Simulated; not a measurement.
# W_B (+2) in a 54-atom cell of BP (F-43m)

One charge state (+2) of a substitutional impurity in BP (F-43m), run in a cell of 54 host atoms with 1 B taken out and 1 W put in.

Calculated with an electronic-structure code; plane-wave PAW DFT, r2SCAN; relaxation and single points of a defect supercell at fixed charge in a uniform background.

### Step 1. The starting structure

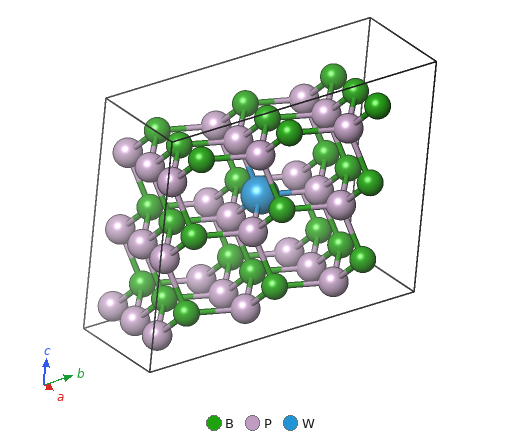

The starting structure, seen slightly off an axis (boron green, phosphorus pink, tungsten blue).

The cell holds 54 atoms: 26 B, 27 P and 1 W. Its edges and angles: a = 9.623 Å, b = 9.623 Å, c = 9.623 Å, α = 60.0°, β = 60.0°, γ = 60.0°. It derives from BP (space group F-43m). Nearest the centre at fractional (0.667, 0.333, 0.667): W47 at 0.00 Å, P22 at 1.96 Å, P40 at 1.96 Å, P24 at 1.96 Å, P28 at 1.96 Å, B41 at 3.21 Å, B35 at 3.21 Å, B29 at 3.21 Å. The cell carries charge +2.

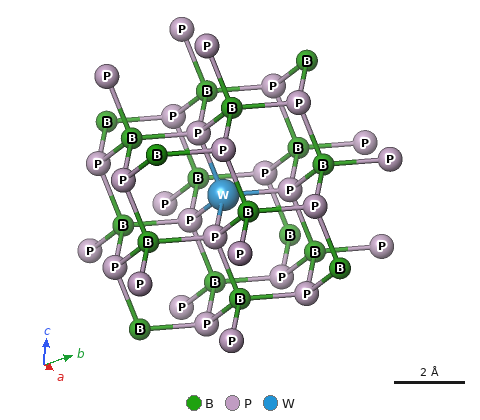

The atoms within 5 Å of the centre.

Known beforehand: the electronic dielectric constant, 9.31, and the static one, 9.42, computed on the host (DFPT, PBEsol, on the r2SCAN cell), and a cell off the functional's own equilibrium shifts the ionic part.

The cell's shortest repeat is 9.6 Å.

The run is spin-polarised, with the moment locked to 1 μB.

### Step 2. Relaxing the atoms, r2SCAN

Random displacements of about 0.05 Å break the site symmetry at the start, so that the relaxation can reach a distorted minimum if there is one. Forces are taken on a 2×2×2 shifted mesh. The cell holds 2 electrons fewer than the neutral one, with a uniform background that keeps it neutral on the whole. The electron count is odd, so at least one spin is unpaired; this run locks the moment at 1 μB.

The input, qp2_M1.relax/input.yaml:

```yaml
crystal:
  lattice:
    - [0.0, 6.80455623, 6.80455623]
    - [6.80455623, 0.0, 6.80455623]
    - [6.80455623, 6.80455623, 0.0]
  atoms:
    - { symbol: B, position: [0.0, 0.0, 0.0] }
    - { symbol: P, position: [0.25, 0.25, 0.25] }
    - { symbol: B, position: [0.0, 0.0, 0.33333333] }
    - { symbol: P, position: [0.25, 0.25, 0.58333333] }
    - { symbol: B, position: [0.0, 0.0, 0.66666667] }
    - { symbol: P, position: [0.25, 0.25, 0.91666667] }
    - { symbol: B, position: [0.0, 0.33333333, 0.0] }
    - { symbol: P, position: [0.25, 0.58333333, 0.25] }
    - { symbol: B, position: [0.0, 0.33333333, 0.33333333] }
    - { symbol: P, position: [0.25, 0.58333333, 0.58333333] }
    - { symbol: B, position: [0.0, 0.33333333, 0.66666667] }
    - { symbol: P, position: [0.25, 0.58333333, 0.91666667] }
    - { symbol: B, position: [0.0, 0.66666667, 0.0] }
    - { symbol: P, position: [0.25, 0.91666667, 0.25] }
    - { symbol: B, position: [0.0, 0.66666667, 0.33333333] }
    - { symbol: P, position: [0.25, 0.91666667, 0.58333333] }
    - { symbol: B, position: [0.0, 0.66666667, 0.66666667] }
    - { symbol: P, position: [0.25, 0.91666667, 0.91666667] }
    - { symbol: B, position: [0.33333333, 0.0, 0.0] }
    - { symbol: P, position: [0.58333333, 0.25, 0.25] }
    - { symbol: B, position: [0.33333333, 0.0, 0.33333333] }
    - { symbol: P, position: [0.58333333, 0.25, 0.58333333] }
    - { symbol: B, position: [0.33333333, 0.0, 0.66666667] }
    - { symbol: P, position: [0.58333333, 0.25, 0.91666667] }
    - { symbol: B, position: [0.33333333, 0.33333333, 0.0] }
    - { symbol: P, position: [0.58333333, 0.58333333, 0.25] }
    - { symbol: B, position: [0.33333333, 0.33333333, 0.33333333] }
    - { symbol: P, position: [0.58333333, 0.58333333, 0.58333333] }
    - { symbol: B, position: [0.33333333, 0.33333333, 0.66666667] }
    - { symbol: P, position: [0.58333333, 0.58333333, 0.91666667] }
    - { symbol: B, position: [0.33333333, 0.66666667, 0.0] }
    - { symbol: P, position: [0.58333333, 0.91666667, 0.25] }
    - { symbol: B, position: [0.33333333, 0.66666667, 0.33333333] }
    - { symbol: P, position: [0.58333333, 0.91666667, 0.58333333] }
    - { symbol: B, position: [0.33333333, 0.66666667, 0.66666667] }
    - { symbol: P, position: [0.58333333, 0.91666667, 0.91666667] }
    - { symbol: B, position: [0.66666667, 0.0, 0.0] }
    - { symbol: P, position: [0.91666667, 0.25, 0.25] }
    - { symbol: B, position: [0.66666667, 0.0, 0.33333333] }
    - { symbol: P, position: [0.91666667, 0.25, 0.58333333] }
    - { symbol: B, position: [0.66666667, 0.0, 0.66666667] }
    - { symbol: P, position: [0.91666667, 0.25, 0.91666667] }
    - { symbol: B, position: [0.66666667, 0.33333333, 0.0] }
    - { symbol: P, position: [0.91666667, 0.58333333, 0.25] }
    - { symbol: B, position: [0.66666667, 0.33333333, 0.33333333] }
    - { symbol: P, position: [0.91666667, 0.58333333, 0.58333333] }
    - { symbol: W, position: [0.66666667, 0.33333333, 0.66666667], spin: 1.0 }
    - { symbol: P, position: [0.91666667, 0.58333333, 0.91666667] }
    - { symbol: B, position: [0.66666667, 0.66666667, 0.0] }
    - { symbol: P, position: [0.91666667, 0.91666667, 0.25] }
    - { symbol: B, position: [0.66666667, 0.66666667, 0.33333333] }
    - { symbol: P, position: [0.91666667, 0.91666667, 0.58333333] }
    - { symbol: B, position: [0.66666667, 0.66666667, 0.66666667] }
    - { symbol: P, position: [0.91666667, 0.91666667, 0.91666667] }
  host:
    repeats: [3, 3, 3]
    atoms:
      - { symbol: B, position: [0.0, 0.0, 0.0] }
      - { symbol: P, position: [0.75, 0.75, 0.75] }
total_charge: 2
basis:
  ecutwfc: 500
  xc_grid: 2
hamiltonian:
  xc: r2scan
  pseudopotentials: { kind: paw, paw: { folder: soft_1 } }
kpoints:
  mp_grid: { grid: [2, 2, 2], shift: [0.5, 0.5, 0.5] }
magnetization:
  spin_polarized: true
  initial_magnetization: 1
  spin_locking: { lock_magnetization: hard }
scf:
  occupations: { method: fixed }
  max_iter: 80
output:
  forces: true
  charged_corrections:
    epsilon: 9.31
    static_epsilon: 9.42
    defect_position: [0.666667, 0.333333, 0.666667]
relax:
  f_tol: 0.02
  max_steps: 80
  random_displacement: { amplitude: 0.05, seed: 1813 }
checkpoint:
  write: "../qp2_M1.relax.run"
  compress: false
  write_wavefunctions: true
  write_every: 100000
```

Started as:

```sh
dft run input.yaml --threads 4 --pin off --max-ram 7536MiB --backend cpu --events-out ev --progress --plain --runs-dir out
```

Numbers of over 12 decimals in the logs are rounded to 6 here.

The program printed:

```text
[... repeated set-up lines and file paths are left out, and long positions are rounded to six places ...]
Warning: This run holds its total moment fixed (magnetization.spin_locking.lock_magnetization: hard) and mixes its density by anderson or broyden (scf.mixing.algorithm, typed or taken by auto). [...]
Engine: dft, aarch64-unknown-linux-gnu
Pseudopotentials: kind: paw
Pseudopotential: B, paw, valence charge 3, recommended cutoff 500 eV (meta_gga), soft_1/B.paw
Pseudopotential: P, paw, valence charge 5, recommended cutoff 500 eV (meta_gga), soft_1/P.paw
Pseudopotential: W, paw, valence charge 14, recommended cutoff 500 eV (meta_gga), soft_1/W.paw
Functional definition: r2SCAN
  parameter k0 = 0.174
  parameter k1 = 0.065
  parameter a1 = 4.9479
  exchange = r2scan_x(k0 = k0, k1 = k1, a1 = a1)
  correlation = r2scan_c
Crystal: 54 atoms, lattice volume = 630.129 Å³
Basis set: ecut = 500 eV, 16049 PW (Γ), exchange–correlation on 144×144×144 points (8 copies of the dense FFT grid, shifted against one another)
Bands: 167, of which v1, the nominal top of the filled ones, is band 113 counted from 1 (112 counted from 0)
Symmetry: 1 space group operations
k-points: 4 of 8 (time reversal used)
Non-local potential: B, projectors of the file, l = 0: 2, l = 1: 2, l = 2: 1
Non-local potential: P, projectors of the file, l = 0: 2, l = 1: 2, l = 2: 1
Non-local potential: W, projectors of the file, l = 0: 3, l = 1: 2, l = 2: 2, l = 3: 1
PAW form: soft (Blöchl's): semilocal exchange-correlation on the pseudo side does not see the compensation charge
PAW frozen core: B, regenerated for the run's functional (the file was generated under x = pbe(κ = 0.804, μ = 0.219515), c = pbe(β = 0.066725))
PAW frozen core: P, regenerated for the run's functional (the file was generated under x = pbe(κ = 0.804, μ = 0.219515), c = pbe(β = 0.066725))
PAW frozen core: W, regenerated for the run's functional (the file was generated under x = pbe(κ = 0.804, μ = 0.219515), c = pbe(β = 0.066725))
PAW one-centre angular grid: B, 302 points (default); XC on 223 of its mesh's 2233 points in the sphere
PAW one-centre angular grid: P, 302 points (default); XC on 160 Gauss nodes
PAW one-centre angular grid: W, 590 points (default); XC on 160 Gauss nodes
Initial density: superposition of atomic densities (chi_scale 0.1, normalization cell)
Starting moments: Σ|m| = 1 μB on 1 of 54 sites
Initial wavefunctions: pseudopotential atomic-orbital guess
Functional: x = r2scan, c = r2scan; τ floored in thin density (d = 2e-4 eV/Å³)
SCF iter   1: F=—  HF=-35010.145749 eV  |F-HF|=—  |Δ(HF+E_count)|=         —  Δρ=4.56e-2 (↑4.27e-2 ↓4.56e-2)  dr2=6.54e1  dr2_τ=1.64e0  dr2_m=2.83e-1  M=1.000 μB ∫|m|=1.048 μB  β_m=1.20  ethr=3.10e-3  ⟨swp⟩=6.8  Hψ=5431  notcnv=0  defer=416
preconditioner: auto → Resta (q_TF=auto, 2.298 Å⁻¹)  ε∞=4.6  [insulator: Δε(μ)=0.036 eV  Ē_g=11.464 eV  n_scr=136 (ndim 8)  ℏωp=21.8 eV  f_vac=0.000  ε∞_Penn≈4.6]
spin=Collinear: Resta preconditioning applied to the charge; magnetization (m = ρ↑ − ρ↓) channel mixes plain (no charge-response kernel on spin).
SCF iter   2: F=—  HF=-35001.489872 eV  |F-HF|=—  |Δ(HF+E_count)|=    8.66e0  Δρ=3.01e-2 (↑2.98e-2 ↓3.01e-2)  dr2=2.23e1  dr2_τ=1.97e-1  dr2_m=2.96e-2  M=1.000 μB ∫|m|=1.059 μB  β_m=1.20  ethr=3.10e-3  ⟨swp⟩=3.9  Hψ=2272  notcnv=0  defer=419  κ⁻¹=1.0e0(r=1)
SCF iter   3: F=—  HF=-34999.450075 eV  |F-HF|=—  |Δ(HF+E_count)|=    2.04e0  Δρ=1.91e-2 (↑1.89e-2 ↓1.91e-2)  dr2=8.74e0  dr2_τ=3.97e-2  dr2_m=1.76e-3  M=1.000 μB ∫|m|=1.166 μB  β_m=1.20  ethr=3.10e-3  ⟨swp⟩=3.0  Hψ=1834  notcnv=0  defer=420  κ⁻¹=1.2e-1(r=2)
SCF iter   4: F=—  HF=-34998.420217 eV  |F-HF|=—  |Δ(HF+E_count)|=    1.03e0  Δρ=5.52e-3 (↑5.52e-3 ↓5.43e-3)  dr2=7.72e-1  dr2_τ=3.00e-3  dr2_m=1.79e-3  M=1.000 μB ∫|m|=1.363 μB  β_m=1.20  ethr=3.10e-3  ⟨swp⟩=2.5  Hψ=1926  notcnv=0  defer=419  κ⁻¹=9.6e-3(r=3)
SCF iter   5: F=—  HF=-34998.423579 eV  |F-HF|=—  |Δ(HF+E_count)|=   3.36e-3  Δρ=2.99e-3 (↑2.99e-3 ↓2.98e-3)  dr2=2.53e-1  dr2_τ=6.08e-4  dr2_m=7.33e-4  M=1.000 μB ∫|m|=1.250 μB  β_m=1.20  ethr=3.43e-4  ⟨swp⟩=2.0  Hψ=1023  notcnv=0  defer=420  κ⁻¹=2.7e-3(r=4)
SCF iter   6: F=—  HF=-34998.427374 eV  |F-HF|=—  |Δ(HF+E_count)|=   3.80e-3  Δρ=8.67e-4 (↑8.67e-4 ↓8.61e-4)  dr2=9.82e-3  dr2_τ=3.17e-4  dr2_m=4.18e-4  M=1.000 μB ∫|m|=1.146 μB  β_m=1.20  ethr=1.13e-4  ⟨swp⟩=2.4  Hψ=1691  notcnv=0  defer=420  κ⁻¹=1.3e-4(r=5)
SCF iter   7: F=—  HF=-34998.430758 eV  |F-HF|=—  |Δ(HF+E_count)|=   3.38e-3  Δρ=5.80e-4 (↑5.80e-4 ↓5.72e-4)  dr2=4.52e-3  dr2_τ=1.06e-4  dr2_m=2.23e-5  M=1.000 μB ∫|m|=1.161 μB  β_m=1.20  ethr=4.36e-6  ⟨swp⟩=2.8  Hψ=2139  notcnv=0  defer=420  κ⁻¹=4.6e-5(r=6)
SCF iter   8: F=—  HF=-34998.433134 eV  |F-HF|=—  |Δ(HF+E_count)|=   2.38e-3  Δρ=1.84e-4 (↑1.60e-4 ↓1.84e-4)  dr2=5.01e-4  dr2_τ=1.24e-5  dr2_m=2.54e-5  M=1.000 μB ∫|m|=1.180 μB  β_m=1.20  ethr=2.01e-6  ⟨swp⟩=2.1  Hψ=1863  notcnv=0  defer=420  κ⁻¹=6.1e-6(r=7)
SCF iter   9: F=—  HF=-34998.433444 eV  |F-HF|=—  |Δ(HF+E_count)|=   3.10e-4  Δρ=7.25e-5 (↑6.97e-5 ↓7.25e-5)  dr2=7.18e-5  dr2_τ=7.63e-7  dr2_m=3.63e-6  M=1.000 μB ∫|m|=1.175 μB  β_m=1.20  ethr=2.23e-7  ⟨swp⟩=2.4  Hψ=1846  notcnv=0  defer=420  κ⁻¹=2.0e-6(r=8)
SCF iter  10: F=—  HF=-34998.433488 eV  |F-HF|=—  |Δ(HF+E_count)|=   4.42e-5  Δρ=2.74e-5 (↑2.67e-5 ↓2.74e-5)  dr2=1.24e-5  dr2_τ=1.46e-7  dr2_m=2.68e-7  M=1.000 μB ∫|m|=1.170 μB  β_m=1.20  ethr=3.19e-8  ⟨swp⟩=2.5  Hψ=1857  notcnv=0  defer=420  κ⁻¹=1.5e-6(r=8)
SCF iter  11: F=—  HF=-34998.433490 eV  |F-HF|=—  |Δ(HF+E_count)|=   1.46e-6  Δρ=1.10e-5 (↑1.10e-5 ↓1.07e-5)  dr2=2.17e-6  dr2_τ=6.71e-8  dr2_m=1.14e-7  M=1.000 μB ∫|m|=1.170 μB  β_m=1.20  ethr=4.44e-9  ⟨swp⟩=4.0  Hψ=3621  notcnv=0  κ⁻¹=2.2e-7(r=8)
SCF iter  12: F=-34998.433490 eV  HF=-34998.433490 eV  |F-HF|=7.63e-8  |Δ(HF+E_count)|=   5.30e-8  Δρ=4.54e-6 (↑4.54e-6 ↓4.05e-6)  dr2=3.05e-7  dr2_τ=1.70e-8  dr2_m=1.60e-8  M=1.000 μB ∫|m|=1.170 μB  ethr=9.64e-10  ⟨swp⟩=3.8  Hψ=3179  notcnv=0
SCF 1 converged in 12 iterations: F = -34998.433490 eV  dr2 = 3.05e-7
  greatest PAW one-centre occupation: 1.000 electrons in one spin orbital (limit 2), on the W atom at site 46 (counted from 0), in its partial waves of l = 0
relax step   1: F+E_penalty+E_count = -34998.43348976 eV  Δ(F+E_penalty+E_count) = +0.000e0 eV  max|allowed force component| = 7.744e0 eV/Å  Δτ_max = 0.0000 Å  (12 SCF iters, dr2 threshold 1.00e-5 eV, accepted)
[... the SCF cycles and remarks between the steps are left out from here to the last step ...]
[...]
SCF iter   2: F=—  HF=-35005.977587 eV  |F-HF|=—  |Δ(HF+E_count)|=   3.99e-4  Δρ=1.16e-4 (↑1.14e-4 ↓1.16e-4)  dr2=2.29e-4  dr2_τ=1.92e-6  dr2_m=9.60e-7  M=1.000 μB ∫|m|=1.789 μB  β_m=1.20  ethr=2.56e-7  ⟨swp⟩=2.1  Hψ=2300  notcnv=0  defer=420  κ⁻¹=1.0e0(r=1)
SCF iter   3: F=—  HF=-35005.977580 eV  |F-HF|=—  |Δ(HF+E_count)|=   7.08e-6  Δρ=7.60e-5 (↑7.53e-5 ↓7.60e-5)  dr2=9.31e-5  dr2_τ=4.08e-7  dr2_m=2.36e-8  M=1.000 μB ∫|m|=1.788 μB  β_m=1.20  ethr=1.02e-7  ⟨swp⟩=1.5  Hψ=949  notcnv=0  defer=420  κ⁻¹=7.8e-2(r=2)
SCF iter   4: F=—  HF=-35005.977357 eV  |F-HF|=—  |Δ(HF+E_count)|=   2.22e-4  Δρ=1.96e-5 (↑1.95e-5 ↓1.96e-5)  dr2=7.00e-6  dr2_τ=6.85e-8  dr2_m=7.49e-8  M=1.000 μB ∫|m|=1.787 μB  β_m=1.20  ethr=4.14e-8  ⟨swp⟩=2.2  Hψ=1705  notcnv=0  defer=420  κ⁻¹=7.3e-3(r=3)
SCF iter   5: F=—  HF=-35005.977359 eV  |F-HF|=—  |Δ(HF+E_count)|=   1.29e-6  Δρ=1.12e-5 (↑1.12e-5 ↓1.09e-5)  dr2=2.38e-6  dr2_τ=9.31e-9  dr2_m=3.64e-9  M=1.000 μB ∫|m|=1.788 μB  β_m=1.20  ethr=3.11e-9  ⟨swp⟩=2.0  Hψ=1828  notcnv=0  defer=420  κ⁻¹=2.1e-3(r=4)
SCF iter   6: F=—  HF=-35005.977359 eV  |F-HF|=—  |Δ(HF+E_count)|=   5.94e-7  Δρ=3.24e-6 (↑3.22e-6 ↓3.24e-6)  dr2=2.09e-7  dr2_τ=2.69e-9  dr2_m=3.77e-9  M=1.000 μB ∫|m|=1.788 μB  β_m=1.20  ethr=1.06e-9  ⟨swp⟩=2.1  Hψ=1837  notcnv=0  defer=420  κ⁻¹=2.5e-4(r=5)
SCF iter   7: F=-35005.977359 eV  HF=-35005.977359 eV  |F-HF|=1.60e-8  |Δ(HF+E_count)|=   5.74e-8  Δρ=1.81e-6 (↑1.77e-6 ↓1.81e-6)  dr2=6.48e-8  dr2_τ=4.16e-10  dr2_m=6.61e-10  M=1.000 μB ∫|m|=1.788 μB  ethr=4.44e-11  ⟨swp⟩=4.0  Hψ=3560  notcnv=0
SCF 5 converged in 7 iterations: F = -35005.977359 eV  dr2 = 6.48e-8
relax step   5: F+E_penalty+E_count = -35005.97735938 eV  Δ(F+E_penalty+E_count) = -1.147e-3 eV  max|allowed force component| = 1.755e-2 eV/Å  Δτ_max = 0.0046 Å  (7 SCF iters, accepted)
NSCF: frozen V_eff on 4 k-points
the band table was solved once a step of the walk had ended and its energy, with any forces and stress, was formed, with the checks that follow a solve (8228 applications of the Hamiltonian). They found nothing against the state; [...]
iter 1 solved again at ethr=2.88e-11 eV; its pass at ethr=3.10e-3 eV (dr2=6.49e-8 eV) is discarded
SCF iter   1: F=—  HF=-35005.977359 eV  |F-HF|=—  |Δ(HF+E_count)|=         —  Δρ=1.81e-6 (↑1.77e-6 ↓1.81e-6)  dr2=6.48e-8  dr2_τ=4.16e-10  dr2_m=6.58e-10  M=1.000 μB ∫|m|=1.788 μB  β_m=1.20  ethr=2.88e-11  ⟨swp⟩=1.0  Hψ=3736  notcnv=0
SCF iter   2: F=-35005.977359 eV  HF=-35005.977359 eV  |F-HF|=1.28e-8  |Δ(HF+E_count)|=   1.24e-8  Δρ=1.34e-6 (↑1.32e-6 ↓1.34e-6)  dr2=3.51e-8  dr2_τ=1.90e-10  dr2_m=9.16e-11  M=1.000 μB ∫|m|=1.788 μB  ethr=2.88e-11  ⟨swp⟩=3.0  Hψ=3160  notcnv=0
SCF 6 converged in 2 iterations: F = -35005.977359 eV  dr2 = 3.51e-8
NSCF: frozen V_eff on 4 k-points
the band table was solved once a step of the walk had ended and its energy, with any forces and stress, was formed, with the checks that follow a solve (5005 applications of the Hamiltonian). They found nothing against the state; [...]
SCF converged after 2 iterations
Stability not checked: this state was not tested for a lower state beside it, because the mixer in use, unlike msr1, does not test its closes by its own steps (another_mixer; see scf.mixing.algorithm and scf.lower_state_search)
Magnetization: 1.0000 μB (113.0000 up, 112.0000 down)
Absolute magnetization: 1.7949 μB (∫|ρ↑−ρ↓|, with the PAW one-centre terms)
Spin contamination: 0.3441 ħ² per cell (⟨S²⟩ above its minimum at these occupations)
Per-site moments (μB) at R_I (Å): [(-0.00610694, 0.806257), (-0.00279278, 0.801929), (-0.00516979, 0.806047), [... 51 left out ...]
Free energy (F): -35005.977359 eV
Harris-Foulkes:  -35005.977359 eV  (|F-HF|=1.28e-8)
Internal energy: -35005.977359 eV  (E = F + TS)
E sigma→0 (E₀):  -35005.977359 eV
Fermi energy:    9.302360 (↑ 9.280939, ↓ 9.302360) eV
--- Per-component energies (eV) ---
  E_band       = 315.038512
  E_kinetic    = 3623.853576
  E_local      = -2946.037579  (includes V_loc(G=0)·N_el)
  E_nonlocal   = 1017.701379
  E_hartree    = 1027.413487
  E_xc         = -2945.180200
  E_vxc        = -3134.480379  (∫ρ·V_xc dr)
  E_paw        = -25960.829166  (= ΣΔE_a)
  E_vpaw       = -444.653348  (= ΣTr[D̂ρ^β])
  E_aug_tail   = 0.000075  (compensation charges beyond the density's cutoff)
  E_vtau       = 143.827292  (kinetic-family band-sum trace: ∫τ·v_τ [+ j·A + Jᵃ·Aᵃ] dr)
  E_ewald      = -8819.378539
  E_core_change = -3.520392  (= ΣΔE_core)
  E_smearing   = -0.000000  (= −TS)
  E_closure    = -0.000000  (closes the sum)
  E_deformation_potential = 33.593028  (in the stress; not in F)
  Σ components = -35005.977359   (vs F -35005.977359, Δ=0.00e0)
--- Forces (eV/Å), atoms counted from 1 ---
  atom   1  B     -0.00099338     0.00235939    -0.00062770
  atom   2  P     -0.00205644    -0.00133720    -0.00389844
  [... 19 atoms left out ...]
  atom  22  P     -0.00836891    -0.01343944     0.01157436
  [... 1 atom left out ...]
  atom  24  P      0.01563110    -0.01101359    -0.01139258
  atom  25  B     -0.00333771     0.01283322    -0.00229855
  [... 2 atoms left out ...]
  atom  28  P      0.00418263     0.01667055     0.01497567
  atom  29  B      0.00853700     0.00674095    -0.00414639
  [... 5 atoms left out ...]
  atom  35  B     -0.00152189    -0.00072761    -0.00632122
  [... 4 atoms left out ...]
  atom  40  P      0.01757650     0.00586841    -0.00088568
  atom  41  B      0.00357985     0.01110658    -0.00161981
  [... 3 atoms left out ...]
  atom  45  B     -0.00085379     0.00023942    -0.00971136
  [... 1 atom left out ...]
  atom  47  W     -0.01609328    -0.00701884    -0.00713417
  [... 7 atoms left out ...]
  max |Σ_I F_I| component: 8.52e-4 eV/Å
--- Charged-cell corrections in eV (Makov–Payne, q = +2.000 e, ε = 9.420) ---
  F (periodic)     = -35005.977359  (uncorrected; the corrections below are reported, never added to it)
  E_corr1          = +1.029977  (monopole, q²α_M/2εL)
  F Makov-Payne    = -35004.947383  (F + E_corr1; no measured alignment; for a localised charge, not one spread in a band: unchecked)
  no potential alignment in this run, which stands beside a crystal: run the host's input off dft write-host-input, and read the two finished runs by dft place-levels (neither reads a slab, a wire or a sheet, whose cell leaves a vacuum)
--- Band table (eV; the first three rows and the last of 8) ---
  k-point 0 ↑: bands = ["-66.1079", "-30.0337", "-30.0332", "-29.9994", [... 159 left out ...] "16.1045", "16.1085", "16.4862", "16.5020"]
  k-point 1 ↑: bands = ["-66.1079", "-30.0337", "-30.0331", "-29.9994", [... 159 left out ...] "15.9849", "16.0514", "16.0883", "16.2196"]
  [... further k-points left out ...]
--- Relaxed structure (5 steps of the walk, 5 accepted, 0 SCFs on fresh bases) ---
  F+E_penalty+E_count = -35005.97735938 eV   max|allowed force component| = 1.755e-2 eV/Å
  atoms:
    - { symbol: B, position: [0.000235, -0.000168, 4.240673697800983e-7] }
    - { symbol: P, position: [0.250759, 0.249444, 0.249967] }
    [... 19 atoms left out ...]
    - { symbol: P, position: [0.569767, 0.235994, 0.569731] }
    [... 1 atom left out ...]
    - { symbol: P, position: [0.572925, 0.238977, 0.951616] }
    - { symbol: B, position: [0.326770, 0.335223, 0.002637] }
    [... 2 atoms left out ...]
    - { symbol: P, position: [0.572533, 0.618296, 0.572393] }
    - { symbol: B, position: [0.325847, 0.335022, 0.668149] }
    [... 5 atoms left out ...]
    - { symbol: B, position: [0.326532, 0.669607, 0.668395] }
    [... 4 atoms left out ...]
    - { symbol: P, position: [0.952193, 0.239060, 0.572002] }
    - { symbol: B, position: [0.668357, -0.007523, 0.668115] }
    [... 3 atoms left out ...]
    - { symbol: B, position: [0.668546, 0.334976, 0.325783] }
    [... 1 atom left out ...]
    - { symbol: W, position: [0.665203, 0.331368, 0.664696] }
    [... 7 atoms left out ...]
```

Elapsed: 5.9 min, on 4 threads of Arm Neoverse V1, shared host; peak memory 3.7 GiB; 23 min of CPU time.

(Part 1 of 2 ends here.)

[Logs are printed without paths, hosts, clocks, repeated set-up lines and the standing remarks that a program may print on its own settings, such as how far it seeks lower states.]

[Hosts, paths, dates, database ids (printed as entryN), source tags and the programs' standing remarks are cut or masked in the printed files.]

[A defect's name tells the site on which it was built; relaxed atoms can leave that site.]

[For some hosts the program warned that the k-mesh of the response run may be too coarse for force constants and the static dielectric constant; such warnings are not shown here.]
